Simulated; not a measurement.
# CuAu: single-point calculation

The run: single-point calculation of CuAu (P4/mmm, 2 atoms in the cell). Method and program: DFT PBEsol, scalar-relativistic, plane waves, PAW, no spin polarisation.

The structure derives from an entry of the Crystallography Open Database.

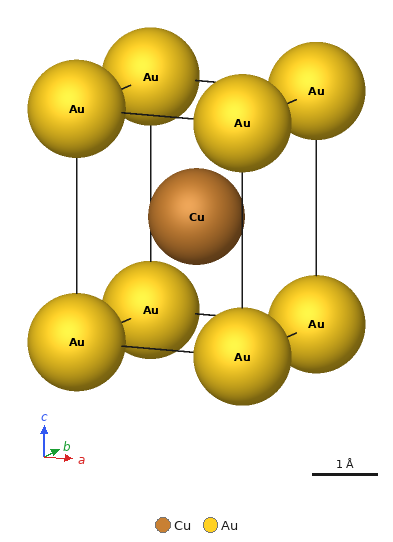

The structure (spheres-only view of the cell of the calculation, seen at an oblique angle). An atom can appear more than once, as a periodic image.

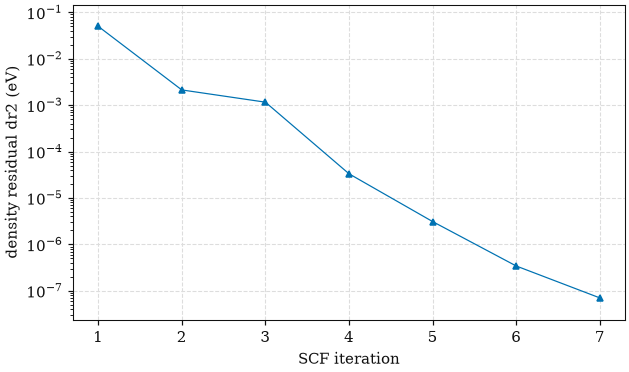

Convergence of the self-consistent field: density residual dr2 against the SCF iteration. The residual falls at every step.

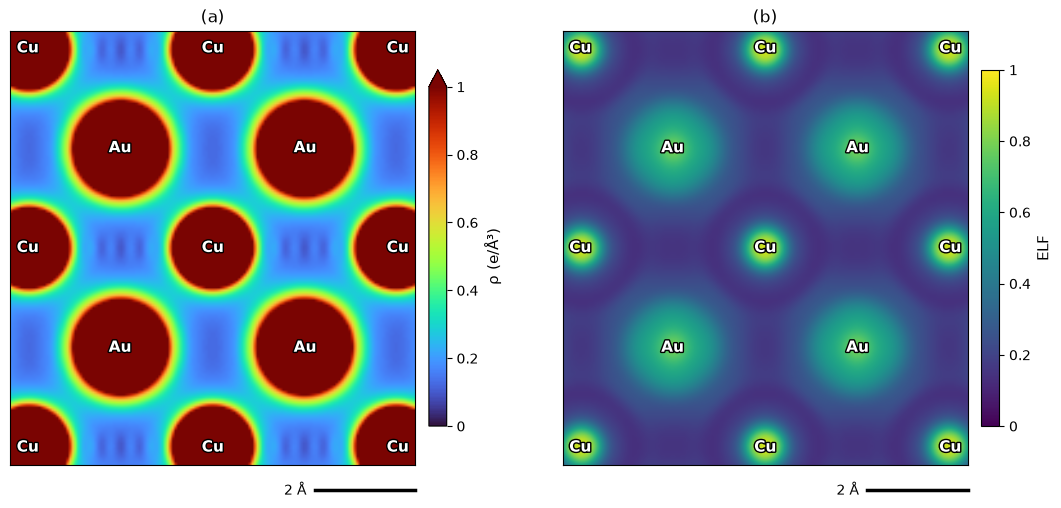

(a) valence pseudo-density; (b) electron localisation function on the (110) plane of the conventional cell. Atoms in the plane: Cu and Au. Cu–Au (2.70 Å): the density is about 0.31 e/Å³ at the midpoint; the ELF is about 0.25 at the midpoint (no localised pair between them). Away from the nuclei the density in this plane falls to 0.1 e/Å³ at its lowest. The strong features right at Cu and Au lie inside the PAW spheres (semicore, d or f shells) and say nothing about bonding. Core electrons are frozen (PAW), so the fields are smoothed inside the atomic spheres.

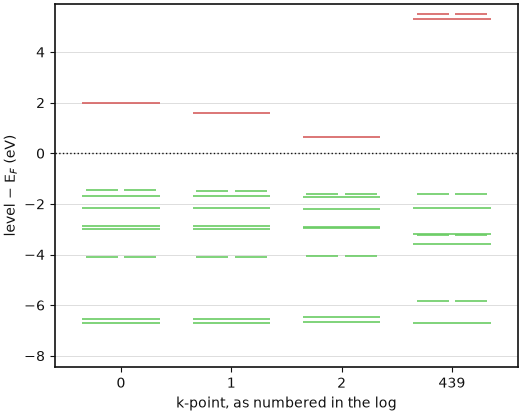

Kohn–Sham levels near the Fermi level (dotted) at the few k-points that the log prints; levels within 0.02 eV of each other stand side by side. The system is metallic on the full mesh.

These pictures come from the run below.

**Input**
```yaml
crystal:
  lattice:
    - [2.8, 0.0, 0.0]
    - [0.0, 2.8, 0.0]
    - [0.0, 0.0, 3.67]
  atoms:
    - { symbol: Cu, position: [0.5, 0.5, 0.5] }
    - { symbol: Au, position: [0.0, 0.0, 0.0] }
basis:
  ecutwfc: 420
kpoints:
  mp_grid: { grid: [18, 18, 14] }
hamiltonian:
  xc: pbesol
scf:
  occupations: { method: gaussian, width: 0.15 }
output:
  forces: true
  stress: true
  eigenvalues: true
  write_density: true
  write_potential: true
  elf: true
  volumetric_format: npy
```

Command:
```bash
dft run input.yaml --threads 1 --pin off --max-ram 2560MiB --backend cpu --events-out ev --progress --plain --runs-dir out
```

**Output**
```
Engine: dft, aarch64-unknown-linux-gnu
Pseudopotentials: kind: paw
Pseudopotential: Cu, paw, valence charge 19, recommended cutoff 420 eV (normal), Cu.paw
Pseudopotential: Au, paw, valence charge 19, recommended cutoff 420 eV (normal), Au.paw
Functional definition: PBEsol
  exchange = pbesol_x
  correlation = pbesol_c
Crystal: 2 atoms, lattice volume = 28.773 Å³
Basis set: ecut = 420 eV, 545 PW (Γ), exchange–correlation on 40×40×50 points (8 copies of the dense FFT grid, shifted against one another)
Bands: 23, of which v1, the nominal top of the filled ones, is band 19 counted from 1 (18 counted from 0)
Symmetry: 16 space group operations
Space group: P4/mmm (ITA 123), of the structure as read, at distance tolerance 3.1e-5 Å
k-points: 440 of 4536
Non-local potential: Cu, projectors of the file, l = 0: 3, l = 1: 2, l = 2: 3, l = 3: 1
Non-local potential: Au, projectors of the file, l = 0: 3, l = 1: 2, l = 2: 2, l = 3: 1
PAW form: soft (Blöchl's): semilocal exchange-correlation on the pseudo side does not see the compensation charge
PAW frozen core: Cu, regenerated for the run's functional, and the local potential with it (the file was generated under x = pbe(κ = 0.804, μ = 0.2195149727645171), c = pbe(β = 0.06672455060314922))
PAW frozen core: Au, regenerated for the run's functional, and the local potential with it (the file was generated under x = pbe(κ = 0.804, μ = 0.2195149727645171), c = pbe(β = 0.06672455060314922))
PAW one-centre angular grid: Cu, 590 points (default); XC on 64 Gauss nodes
PAW one-centre angular grid: Au, 590 points (default); XC on 64 Gauss nodes
Initial density: superposition of atomic densities (neutral atoms: chi_scale 0, normalization atom), corrected by the library's trained network
Initial wavefunctions: pseudopotential atomic-orbital guess
Functional: x = pbesol(κ = 0.804, μ = 0.12345679012345678), c = pbesol(β = 0.046)
SCF iter   1: F=—  HF=-19595.992565 eV  |F-HF|=—  |Δ(HF+E_count)|=         —  Δρ=1.71e-2  dr2=5.01e-2  ethr=1.77e-3  ⟨swp⟩=5.0  Hψ=37481  notcnv=0
preconditioner: auto → Kerker (q_TF=auto, 2.858 Å⁻¹)  [metal: Δε(μ)=0.021 eV  Ē_g=10.682 eV  σ=0.150 eV  W_gap=0.08  n_scr=14 (ndim 8)  ℏωp=32.5 eV  f_vac=0.000  D(μ)=0.65/eV (n_scr^D=2)]
SCF iter   2: F=—  HF=-19595.983908 eV  |F-HF|=—  |Δ(HF+E_count)|=   8.66e-3  Δρ=3.01e-3  dr2=2.13e-3  ethr=1.32e-4  ⟨swp⟩=2.0  Hψ=16512  notcnv=0  defer=9
SCF iter   3: F=—  HF=-19595.983181 eV  |F-HF|=—  |Δ(HF+E_count)|=   7.27e-4  Δρ=2.20e-3  dr2=1.16e-3  ethr=5.61e-6  ⟨swp⟩=2.8  Hψ=18082  notcnv=0  defer=9
SCF iter   4: F=—  HF=-19595.982843 eV  |F-HF|=—  |Δ(HF+E_count)|=   3.38e-4  Δρ=3.14e-4  dr2=3.32e-5  ethr=3.05e-6  ⟨swp⟩=2.6  Hψ=14449  notcnv=0  defer=9
SCF iter   5: F=—  HF=-19595.982869 eV  |F-HF|=—  |Δ(HF+E_count)|=   2.60e-5  Δρ=1.13e-4  dr2=3.10e-6  ethr=8.75e-8  ⟨swp⟩=2.0  Hψ=13656  notcnv=0  defer=9
SCF iter   6: F=—  HF=-19595.982868 eV  |F-HF|=—  |Δ(HF+E_count)|=   6.91e-7  Δρ=2.87e-5  dr2=3.42e-7  ethr=8.17e-9  ⟨swp⟩=2.6  Hψ=17056  notcnv=0  defer=9
SCF iter   7: F=-19595.982868 eV  HF=-19595.982868 eV  |F-HF|=4.94e-8  |Δ(HF+E_count)|=   5.75e-8  Δρ=1.15e-5  dr2=7.02e-8  ethr=2.63e-10  ⟨swp⟩=8.1  Hψ=63005  notcnv=0
SCF 1 converged in 7 iterations: F = -19595.982868 eV  dr2 = 7.02e-8
  greatest PAW one-centre occupation: 1.001 electrons in one spin orbital (limit 2), on the Au atom at site 1 (counted from 0), in its partial waves of l = 0
SCF converged after 7 iterations
Free energy (F): -19595.982868 eV
Harris-Foulkes:  -19595.982868 eV  (|F-HF|=4.94e-8)
Internal energy: -19595.975583 eV  (E = F + TS)
E sigma→0 (E₀):  -19595.979226 eV
Entropy (-TS):   -0.007285 eV (-3.642 meV/atom)
Fermi energy:    19.101898 eV
--- Per-component energies (eV) ---
  E_band       = -553.247643
  E_kinetic    = 904.634073
  E_local      = -5859.045180  (includes V_loc(G=0)·N_el)
  E_nonlocal   = 473.011219
  E_hartree    = 2569.108807
  E_xc         = -315.522756
  E_vxc        = -389.896755  (∫ρ·V_xc dr)
  E_paw        = -11195.741395  (= ΣΔE_a)
  E_vpaw       = -820.177212  (= ΣTr[D̂ρ^β])
  E_aug_tail   = 0.001575  (compensation charges beyond the density's cutoff)
  E_ewald      = -6172.937608
  E_core_change = 0.515681  (= ΣΔE_core)
  E_smearing   = -0.007285  (= −TS)
  E_closure    = 0.000000  (closes the sum)
  Σ components = -19595.982868   (vs F -19595.982868, Δ=0.00e0)
--- Forces (eV/Å), atoms counted from 1 ---
  atom   1  Cu     0.00000000     0.00000000     0.00000000
  atom   2  Au    -0.00000000    -0.00000000     0.00000000
  max |Σ_I F_I| component: 1.77e-30 eV/Å
--- Stress (GPa, compression-positive) ---
       -1.671980       0.000000       0.000000
        0.000000      -1.671980       0.000000
        0.000000       0.000000      -2.401075
  P = ⅓ Tr σ = -1.9150 GPa (-19.150 kbar)
--- Band table (eV; the first three rows and the last of 440) ---
  k-point 0: bands = ["-92.8810", "-86.8325", "-50.4241", "-50.4077", "-50.4077", "-38.2051", "-38.1474", "-38.1474", "9.1295", "12.3869", "12.5417", "14.9960", "14.9960", "16.0943", "16.2407", "16.9573", "17.4182", "17.6439", "17.6439", "21.1028", "27.1982", "29.0840", "29.0840"]
  k-point 1: bands = ["-92.8810", "-86.8325", "-50.4241", "-50.4077", "-50.4077", "-38.2054", "-38.1474", "-38.1474", "9.1929", "12.3988", "12.5632", "15.0090", "15.0090", "16.1048", "16.2226", "16.9391", "17.4063", "17.6021", "17.6021", "20.6903", "27.7069", "29.2079", "29.2079"]
  k-point 2: bands = ["-92.8810", "-86.8325", "-50.4241", "-50.4077", "-50.4077", "-38.2063", "-38.1474", "-38.1474", "9.3796", "12.4327", "12.6251", "15.0469", "15.0469", "16.1350", "16.1711", "16.8850", "17.3717", "17.4848", "17.4848", "19.7347", "28.9503", "29.5708", "29.5708"]
  k-point 439: bands = ["-92.8786", "-86.8198", "-50.4251", "-50.4251", "-50.4211", "-38.2966", "-38.2966", "-38.1812", "12.3886", "13.2787", "13.2787", "15.5319", "15.8606", "15.8606", "15.9143", "16.9444", "17.4726", "17.4816", "24.4181", "24.5911", "24.5911", "25.3336", "26.0110"]
```

**Summary**

| quantity | value |
| --- | --- |
| outcome | converged |
| space group (tolerance 0.01 Å) | P4/mmm (123) |
| electrons treated | 38 |
| free energy | −19595.9829 eV |
| Fermi energy | 19.102 eV |
| gap on the k-point mesh | none (metallic) |
| pressure | −1.92 GPa |
| largest force (length of the vector) | under 0.001 eV/Å |
| hardware | 1 thread of Arm Neoverse V1, 24 GiB of memory available, shared host |
| wall time | 20 s |
| peak memory | 0.48 GiB |

**Notes**

Spin–orbit coupling is left out, which matters for Au.
